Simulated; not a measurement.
# Infrared lines of Al₂O₃

Corundum (Al₂O₃) in the trigonal space group R3̄c, a = 4.729 Å and c = 12.890 Å. The modes were computed with LDA by linear response, at the computed lattice constants. Each line is drawn with a width of 10 cm⁻¹, chosen for the plot; the lines are those of transverse modes, and the longitudinal ones of polar modes lie higher.

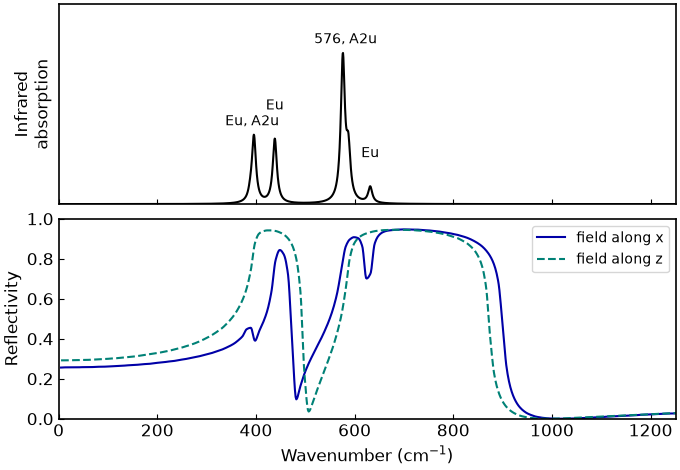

The primitive cell has ten atoms, so there are 27 optical modes at the zone centre; they fall on 18 frequencies. In the infrared spectrum the mode at 576.2 cm⁻¹ stands out. With the field along x more than 80 % of the light is reflected from about 440 to 460 cm⁻¹, from about 575 to 620 cm⁻¹ and from about 635 to 875 cm⁻¹: reststrahlen bands. The reflectivity treats each mode as an oscillator whose damping is assumed to be 2 % of its frequency.

The run (DFPT phonons, LDA, Al2O3, 10 atoms, k-mesh 6×6×6, cutoff 420 eV) took 77 s on 8 threads of Arm Neoverse N1, shared host.
